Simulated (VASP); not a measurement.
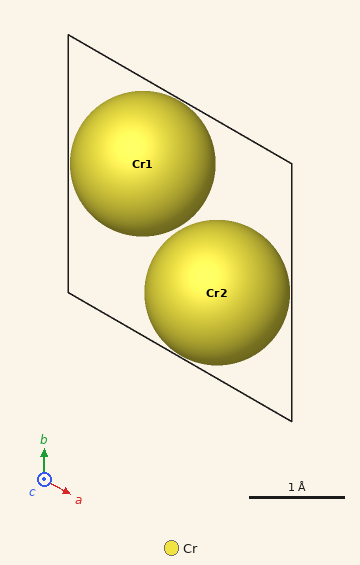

The structure as given in the input (spheres-only view of the cell of the calculation, along the c axis; atoms are numbered from 1 in the order of the input).

**Cr: geometry relaxation (part 1 of 4)**

Cr (P6₃/mmc, 2 atoms in the cell), computed with Kohn-Sham DFT of a periodic cell, PBE, VASP PAW PBE potentials, recommended, spin-polarised (VASP 6.6.1).

The structure derives from an entry of the Crystallography Open Database.

**OSZICAR**
```
N       E                     dE             d eps       ncg     rms          rms(c)
DAV:   1     0.241853718002E+03    0.24185E+03   -0.14221E+04 16904   0.151E+03
DAV:   2    -0.116535569415E+02   -0.25351E+03   -0.24830E+03 17072   0.433E+02
DAV:   3    -0.196124000187E+02   -0.79588E+01   -0.77793E+01 17800   0.911E+01
DAV:   4    -0.197191677789E+02   -0.10677E+00   -0.10669E+00 20836   0.983E+00
DAV:   5    -0.197216949490E+02   -0.25272E-02   -0.25238E-02 19410   0.149E+00    0.183E+01
DAV:   6    -0.175010593191E+02    0.22206E+01   -0.14885E+01 17583   0.420E+01    0.513E+00
DAV:   7    -0.177021336285E+02   -0.20107E+00   -0.64928E-01 18603   0.736E+00    0.278E+00
DAV:   8    -0.177179267008E+02   -0.15793E-01   -0.37085E-02 19494   0.150E+00    0.978E-01
DAV:   9    -0.177155888250E+02    0.23379E-02   -0.11086E-02 19779   0.858E-01    0.322E-01
DAV:  10    -0.177167519923E+02   -0.11632E-02   -0.37979E-03 18188   0.427E-01    0.173E-01
DAV:  11    -0.177169522834E+02   -0.20029E-03   -0.34837E-04 22017   0.149E-01    0.881E-02
DAV:  12    -0.177170279940E+02   -0.75711E-04   -0.68362E-05 18979   0.729E-02    0.360E-02
DAV:  13    -0.177170364162E+02   -0.84222E-05   -0.14861E-05 20061   0.339E-02    0.181E-02
DAV:  14    -0.177170392542E+02   -0.28380E-05   -0.39772E-06 18269   0.160E-02    0.105E-02
DAV:  15    -0.177170424481E+02   -0.31939E-05   -0.31162E-06 14343   0.126E-02    0.404E-03
DAV:  16    -0.177170431452E+02   -0.69710E-06   -0.56344E-07 10632   0.523E-03
   1 F= -.17717043E+02 E0= -.17706788E+02  d E =-.177170E+02  mag=     1.8697
       N       E                     dE             d eps       ncg     rms          rms(c)
DAV:   1    -0.571534361575E+02   -0.39436E+02   -0.72674E+02 18051   0.311E+02    0.779E+01
DAV:   2    -0.190280722858E+02    0.38125E+02   -0.12820E+02 17452   0.151E+02    0.201E+01
DAV:   3    -0.179967340929E+02    0.10313E+01   -0.57340E+00 18824   0.231E+01    0.149E+01
DAV:   4    -0.176161832702E+02    0.38055E+00   -0.64658E-01 17530   0.869E+00    0.613E+00
DAV:   5    -0.175962889340E+02    0.19894E-01   -0.60111E-02 21019   0.232E+00    0.130E+00
DAV:   6    -0.175979662229E+02   -0.16773E-02   -0.19244E-02 18885   0.113E+00    0.351E-01
DAV:   7    -0.175977149674E+02    0.25126E-03   -0.14409E-03 21169   0.338E-01    0.136E-01
DAV:   8    -0.175976639469E+02    0.51020E-04   -0.18112E-04 18449   0.142E-01    0.483E-02
DAV:   9    -0.175976549464E+02    0.90005E-05   -0.18523E-05 22673   0.460E-02    0.218E-02
DAV:  10    -0.175976521054E+02    0.28410E-05   -0.24414E-06 15321   0.156E-02    0.761E-03
DAV:  11    -0.175976516026E+02    0.50278E-06   -0.17603E-07  9999   0.480E-03
   2 F= -.17597652E+02 E0= -.17587940E+02  d E =0.119392E+00  mag=    -0.0003
       N       E                     dE             d eps       ncg     rms          rms(c)
DAV:   1    -0.294645379881E+02   -0.11867E+02   -0.24317E+02 16947   0.222E+02    0.255E+01
DAV:   2    -0.185041179345E+02    0.10960E+02   -0.61701E+01 16908   0.783E+01    0.487E+00
DAV:   3    -0.182178564824E+02    0.28626E+00   -0.94844E-01 17307   0.106E+01    0.383E+00
DAV:   4    -0.181425715247E+02    0.75285E-01   -0.11480E-01 18063   0.364E+00    0.810E-01
DAV:   5    -0.181447211160E+02   -0.21496E-02   -0.75082E-03 21134   0.757E-01    0.313E-01
DAV:   6    -0.181445091826E+02    0.21193E-03   -0.31376E-04 19815   0.142E-01    0.169E-01
DAV:   7    -0.181444995784E+02    0.96042E-05   -0.28141E-05 20311   0.445E-02    0.139E-02
DAV:   8    -0.181444958756E+02    0.37028E-05   -0.17292E-05 18221   0.440E-02    0.451E-03
DAV:   9    -0.181444954901E+02    0.38554E-06   -0.11186E-06 10865   0.112E-02
   3 F= -.18144495E+02 E0= -.18132296E+02  d E =-.427452E+00  mag=     0.0034
       N       E                     dE             d eps       ncg     rms          rms(c)
DAV:   1    -0.181521671983E+02   -0.76713E-02   -0.13958E-01 17139   0.491E+00    0.704E-01
DAV:   2    -0.181451934023E+02    0.69738E-02   -0.41251E-02 17091   0.213E+00    0.132E-01
DAV:   3    -0.181450131624E+02    0.18024E-03   -0.62182E-04 18101   0.308E-01    0.685E-02
DAV:   4    -0.181449558555E+02    0.57307E-04   -0.96769E-05 17687   0.108E-01    0.111E-02
DAV:   5    -0.181449538094E+02    0.20461E-05   -0.88678E-06 19501   0.332E-02    0.571E-03
DAV:   6    -0.181449529919E+02    0.81747E-06   -0.70309E-07 10104   0.975E-03
   4 F= -.18144953E+02 E0= -.18132812E+02  d E =-.427910E+00  mag=     0.0026
       N       E                     dE             d eps       ncg     rms          rms(c)
DAV:   1    -0.186661662988E+02   -0.52121E+00   -0.13519E+01 16986   0.320E+01    0.510E+00
DAV:   2    -0.182698727350E+02    0.39629E+00   -0.74257E-01 17455   0.856E+00    0.186E+00
DAV:   3    -0.182071275296E+02    0.62745E-01   -0.14186E-01 21992   0.237E+00    0.516E-01
DAV:   4    -0.182059910430E+02    0.11365E-02   -0.60534E-03 19108   0.942E-01    0.291E-01
DAV:   5    -0.182057438462E+02    0.24720E-03   -0.99925E-04 24237   0.373E-01    0.750E-02
DAV:   6    -0.182057606162E+02   -0.16770E-04   -0.41613E-05 20708   0.647E-02    0.317E-02
DAV:   7    -0.182057521839E+02    0.84323E-05   -0.41574E-06 21143   0.206E-02    0.789E-03
DAV:   8    -0.182057505010E+02    0.16830E-05   -0.13788E-06 11545   0.157E-02    0.206E-03
DAV:   9    -0.182057505046E+02   -0.36675E-08   -0.11535E-07 10167   0.327E-03
   5 F= -.18205751E+02 E0= -.18196986E+02  d E =-.607975E-01  mag=     0.0000
       N       E                     dE             d eps       ncg     rms          rms(c)
DAV:   1    -0.220250742061E+02   -0.38193E+01   -0.11611E+02 17286   0.937E+01    0.142E+01
DAV:   2    -0.187792617317E+02    0.32458E+01   -0.50992E+00 17400   0.213E+01    0.606E+00
DAV:   3    -0.180248250376E+02    0.75444E+00   -0.20945E+00 21801   0.844E+00    0.219E+00
DAV:   4    -0.180221100797E+02    0.27150E-02   -0.99646E-02 18305   0.359E+00    0.107E+00
DAV:   5    -0.180184013260E+02    0.37088E-02   -0.98243E-03 20559   0.784E-01    0.330E-01
DAV:   6    -0.180185872417E+02   -0.18592E-03   -0.18485E-03 22814   0.278E-01    0.161E-01
DAV:   7    -0.180185002617E+02    0.86980E-04   -0.11625E-04 17988   0.937E-02    0.915E-02
DAV:   8    -0.180184875001E+02    0.12762E-04   -0.23886E-05 19182   0.430E-02    0.105E-02
DAV:   9    -0.180184873878E+02    0.11229E-06   -0.25924E-06 18378   0.163E-02
   6 F= -.18018487E+02 E0= -.18012813E+02  d E =0.126466E+00  mag=    -0.0000
       N       E                     dE             d eps       ncg     rms          rms(c)
DAV:   1    -0.210126378972E+02   -0.29942E+01   -0.80240E+01 17004   0.864E+01    0.157E+01
DAV:   2    -0.185190329909E+02    0.24936E+01   -0.89522E+00 17573   0.283E+01    0.439E+00
DAV:   3    -0.182557448027E+02    0.26329E+00   -0.49487E-01 22004   0.556E+00    0.263E+00
DAV:   4    -0.182257567805E+02    0.29988E-01   -0.56612E-02 23277   0.176E+00    0.132E+00
DAV:   5    -0.182233683871E+02    0.23884E-02   -0.73030E-03 20810   0.910E-01    0.353E-01
DAV:   6    -0.182235722048E+02   -0.20382E-03   -0.48158E-04 23623   0.200E-01    0.140E-01
DAV:   7    -0.182236373837E+02   -0.65179E-04   -0.38303E-05 20071   0.711E-02    0.419E-02
DAV:   8    -0.182236186798E+02    0.18704E-04   -0.17427E-05 20753   0.579E-02    0.100E-02
DAV:   9    -0.182236184424E+02    0.23745E-06   -0.51838E-07 10778   0.764E-03
   7 F= -.18223618E+02 E0= -.18216194E+02  d E =-.786655E-01  mag=    -0.0000
       N       E                     dE             d eps       ncg     rms          rms(c)
DAV:   1    -0.182547773903E+02   -0.31159E-01   -0.85517E-01 16944   0.836E+00    0.128E+00
DAV:   2    -0.182291236350E+02    0.25654E-01   -0.53244E-02 17217   0.249E+00    0.467E-01
DAV:   3    -0.182249308737E+02    0.41928E-02   -0.96198E-03 21808   0.638E-01    0.120E-01
DAV:   4    -0.182248679514E+02    0.62922E-04   -0.44763E-04 19168   0.241E-01    0.732E-02
DAV:   5    -0.182248497018E+02    0.18250E-04   -0.74957E-05 23657   0.103E-01    0.165E-02
DAV:   6    -0.182248501350E+02   -0.43326E-06   -0.31221E-06 17481   0.173E-02
   8 F= -.18224850E+02 E0= -.18217891E+02  d E =-.798971E-01  mag=    -0.0000
       N       E                     dE             d eps       ncg     rms          rms(c)
DAV:   1    -0.196596414187E+02   -0.14348E+01   -0.29404E+01 16956   0.678E+01    0.927E+00
DAV:   2    -0.182806108698E+02    0.13790E+01   -0.76982E+00 17022   0.298E+01    0.180E+00
DAV:   3    -0.182227106171E+02    0.57900E-01   -0.17567E-01 17804   0.478E+00    0.935E-01
DAV:   4    -0.182095173832E+02    0.13193E-01   -0.25187E-02 22997   0.126E+00    0.370E-01
DAV:   5    -0.182091554175E+02    0.36197E-03   -0.29832E-03 18923   0.561E-01    0.117E-01
DAV:   6    -0.182091715037E+02   -0.16086E-04   -0.46347E-04 19118   0.253E-01    0.406E-02
DAV:   7    -0.182091655427E+02    0.59610E-05   -0.14271E-05 24422   0.342E-02    0.264E-02
DAV:   8    -0.182091636040E+02    0.19387E-05   -0.27631E-06 16818   0.186E-02    0.350E-03
DAV:   9    -0.182091637624E+02   -0.15848E-06   -0.73126E-07 10431   0.788E-03
   9 F= -.18209164E+02 E0= -.18202241E+02  d E =0.156864E-01  mag=     0.0000
       N       E                     dE             d eps       ncg     rms          rms(c)
DAV:   1    -0.187778812848E+02   -0.56872E+00   -0.10878E+01 16944   0.396E+01    0.613E+00
DAV:   2    -0.182583143904E+02    0.51957E+00   -0.26889E+00 17052   0.182E+01    0.142E+00
DAV:   3    -0.182388455213E+02    0.19469E-01   -0.50977E-02 18034   0.261E+00    0.708E-01
DAV:   4    -0.182333812578E+02    0.54643E-02   -0.10848E-02 23682   0.807E-01    0.226E-01
DAV:   5    -0.182332593487E+02    0.12191E-03   -0.12973E-03 18720   0.399E-01    0.598E-02
DAV:   6    -0.182332308197E+02    0.28529E-04   -0.20062E-04 19606   0.161E-01    0.240E-02
DAV:   7    -0.182332267226E+02    0.40971E-05   -0.69022E-06 20785   0.239E-02    0.129E-02
DAV:   8    -0.182332249147E+02    0.18079E-05   -0.66812E-07 10836   0.891E-03    0.222E-03
DAV:   9    -0.182332249211E+02   -0.63919E-08   -0.13463E-07 10110   0.365E-03
  10 F= -.18233225E+02 E0= -.18226310E+02  d E =-.837479E-02  mag=     0.0000
       N       E                     dE             d eps       ncg     rms          rms(c)
DAV:   1    -0.182333035554E+02   -0.78641E-04   -0.15426E-03 16992   0.481E-01    0.701E-02
DAV:   2    -0.182332320770E+02    0.71478E-04   -0.37263E-04 17322   0.214E-01    0.150E-02
DAV:   3    -0.182332293811E+02    0.26959E-05   -0.67727E-06 18545   0.299E-02    0.746E-03
DAV:   4    -0.182332284943E+02    0.88688E-06   -0.12055E-06 10833   0.955E-03
  11 F= -.18233228E+02 E0= -.18226314E+02  d E =-.837836E-02  mag=     0.0000
       N       E                     dE             d eps       ncg     rms          rms(c)
DAV:   1    -0.182562580992E+02   -0.23029E-01   -0.60347E-01 17019   0.765E+00    0.114E+00
DAV:   2    -0.182364256790E+02    0.19832E-01   -0.60120E-02 17328   0.270E+00    0.361E-01
DAV:   3    -0.182340045458E+02    0.24211E-02   -0.44924E-03 21751   0.494E-01    0.119E-01
DAV:   4    -0.182338412900E+02    0.16326E-03   -0.47199E-04 23518   0.165E-01    0.635E-02
DAV:   5    -0.182338365636E+02    0.47264E-05   -0.57713E-05 19002   0.101E-01    0.104E-02
DAV:   6    -0.182338369833E+02   -0.41966E-06   -0.35805E-06 21072   0.187E-02
  12 F= -.18233837E+02 E0= -.18226671E+02  d E =-.608489E-03  mag=    -0.0000
       N       E                     dE             d eps       ncg     rms          rms(c)
DAV:   1    -0.182362342183E+02   -0.23977E-02   -0.59996E-02 17061   0.239E+00    0.358E-01
DAV:   2    -0.182342745660E+02    0.19597E-02   -0.57695E-03 17358   0.843E-01    0.117E-01
DAV:   3    -0.182340194949E+02    0.25507E-03   -0.46481E-04 21633   0.156E-01    0.367E-02
DAV:   4    -0.182340011851E+02    0.18310E-04   -0.48188E-05 23389   0.529E-02    0.194E-02
DAV:   5    -0.182339980299E+02    0.31552E-05   -0.59634E-06 18838   0.324E-02    0.293E-03
DAV:   6    -0.182339978247E+02    0.20519E-06   -0.33990E-07 10470   0.709E-03
  13 F= -.18233998E+02 E0= -.18226922E+02  d E =-.769330E-03  mag=     0.0000
```

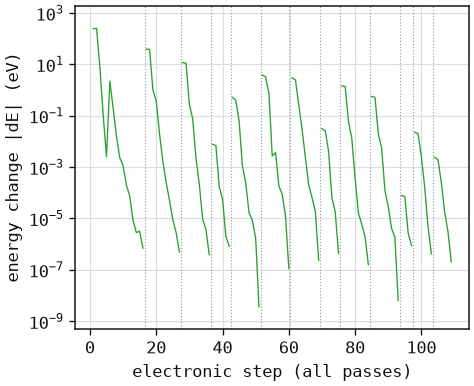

Convergence of the self-consistent field: energy change |dE| against the electronic step. Each stretch between dotted lines is the SCF of one geometry step of a relaxation. The 13 ionic steps take 4 to 16 electronic steps each. The density is held fixed in the first few steps, and dE rises again when its update begins.

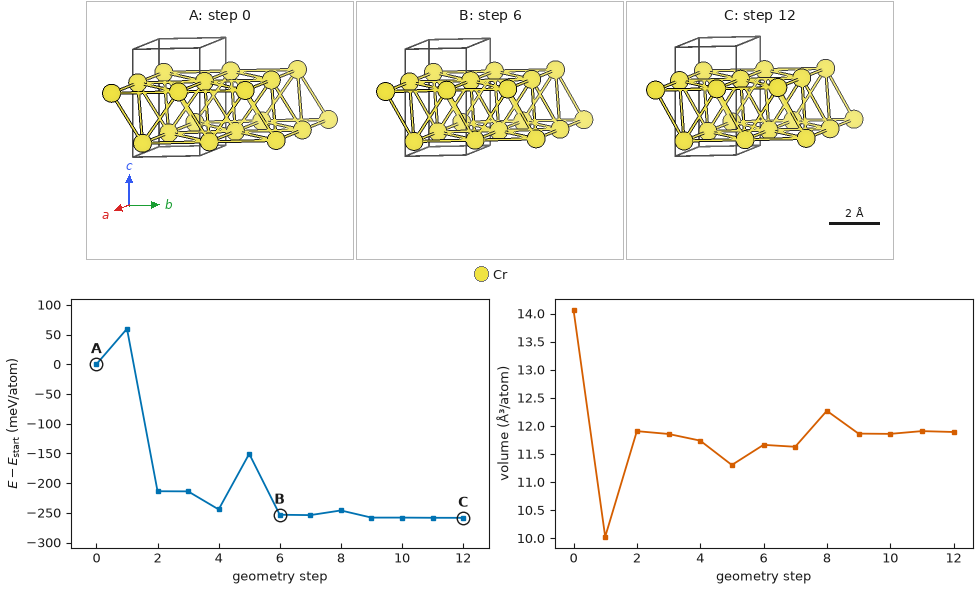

Frames of the relaxation (ball-and-stick view of the cell of the calculation, repeated 3 × 3 × 1, seen slightly off an axis) above the curves, on which the letters mark them (steps are counted from 0).

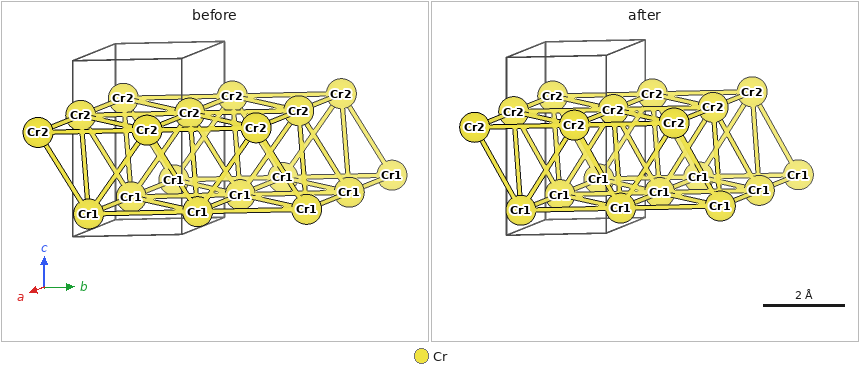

Before (left) and after (right) the relaxation, at one scale (ball-and-stick view of the cell of the calculation, repeated 3 × 3 × 1, seen slightly off an axis). The atoms keep their places relative to the cell (all moves are under 0.005 Å). The drawn cell changes as follows: a = b 2.714 → 2.483 Å (−8.5 %), c 4.410 → 4.456 Å (+1.0 %); the volume changes by −15.5 %. Distances before and after: Cr1–Cr1 2.714 → 2.483 Å, Cr1–Cr2 2.705 → 2.649 Å. The space group stays P6_3/mmc (No. 194). Over 12 geometry steps the energy falls by 258 meV per atom. All forces vanish by symmetry, so only the cell relaxes. (Atoms are counted from 1 in the order of the input.)

**Parts of OUTCAR**
```
PREC = Accurate
   ENCUT = 520
   EDIFF = 1E-6
   ISMEAR = 0
   LREAL = F
   LASPH = T
   NELM = 120
   ISIF = 3
   ISPIN = 2
   LORBIT = 11
   GGA = PE
   IBRION = 2
   NSW = 90
   EDIFFG = -0.01

 ion  position               nearest neighbor table
   1  0.333  0.667  0.250-   2 2.71   2 2.71   2 2.71   2 2.71   2 2.71   2 2.71
   2  0.667  0.333  0.750-   1 2.71   1 2.71   1 2.71   1 2.71   1 2.71   1 2.71

  LATTYP: Found a hexagonal cell.
 ALAT       =     2.7140000000
 C/A-ratio  =     1.6249078850

  Lattice vectors:

 A1 = (   2.7140000000,   0.0000000000,   0.0000000000)
 A2 = (  -1.3570000000,   2.3503929500,   0.0000000000)
 A3 = (   0.0000000000,   0.0000000000,   4.4100000000)

Analysis of symmetry for initial positions (statically):
=====================================================================
 Subroutine PRICEL returns:
 Original cell was already a primitive cell.

 Routine SETGRP: Setting up the symmetry group for a
 hexagonal supercell.

 Subroutine GETGRP returns: Found 24 space group operations
 (whereof 12 operations were pure point group operations)
 out of a pool of 24 trial point group operations.

The static configuration has the point symmetry D_3d.
 The point group associated with its full space group is D_6h.

Analysis of symmetry for dynamics (positions and initial velocities):
=====================================================================
 Subroutine PRICEL returns:
 Original cell was already a primitive cell.

 Routine SETGRP: Setting up the symmetry group for a
 hexagonal supercell.

 Subroutine GETGRP returns: Found 24 space group operations
 (whereof 12 operations were pure point group operations)
 out of a pool of 24 trial point group operations.

The dynamic configuration has the point symmetry D_3d.
 The point group associated with its full space group is D_6h.

Analysis of structural, dynamic, and magnetic symmetry:
=====================================================================
 Subroutine PRICEL returns:
 Original cell was already a primitive cell.

 Routine SETGRP: Setting up the symmetry group for a
 hexagonal supercell.

 Subroutine GETGRP returns: Found 24 space group operations
 (whereof 12 operations were pure point group operations)
 out of a pool of 24 trial point group operations.

The overall configuration has the point symmetry D_3d.
 The point group associated with its full space group is D_6h.

 Subroutine INISYM returns: Found 24 space group operations
 (whereof 12 operations are pure point group operations),
 and found     1 'primitive' translations

----------------------------------------------------------------------------------------

                                     Primitive cell

  volume of cell :      28.1312

  direct lattice vectors                    reciprocal lattice vectors
     2.714000000  0.000000000  0.000000000     0.368459838  0.212730386  0.000000000
    -1.357000000  2.350392950  0.000000000     0.000000000  0.425460772  0.000000000
     0.000000000  0.000000000  4.410000000     0.000000000  0.000000000  0.226757370

  length of vectors
     2.714000000  2.714000004  4.410000000     0.425460773  0.425460772  0.226757370

  position of ions in fractional coordinates (direct lattice)
     0.333333330  0.666666670  0.250000000
     0.666666670  0.333333330  0.750000000

  ion indices of the primitive-cell ions
   primitive index   ion index
                 1           1
                 2           2

----------------------------------------------------------------------------------------

 KPOINTS: regular mesh

Automatic generation of k-mesh.
 Grid dimensions read from file:
 generate k-points for:   18   18   10

 Generating k-lattice:

  Cartesian coordinates                     Fractional coordinates (reciprocal lattice)
     0.020469991  0.011818355  0.000000000     0.055555556  0.000000000  0.000000000
     0.000000000  0.023636710  0.000000000     0.000000000  0.055555556  0.000000000
     0.000000000  0.000000000  0.022675737     0.000000000  0.000000000  0.100000000

  Length of vectors
     0.023636710  0.023636710  0.022675737

  Shift w.r.t. Gamma in fractional coordinates (k-lattice)
     0.000000000  0.000000000  0.000000000

 Subroutine IBZKPT returns following result:
 ===========================================

 Found    222 irreducible k-points:
```

The PBE cell relaxation behind this (2 atoms in its input) took 24 min (wall time) on one MPI rank of Intel Xeon Platinum 8259CL (Skylake/Cascade Lake). Launch command: `mpirun -np 1 vasp_std > vasp.out`. The host was shared with other jobs.
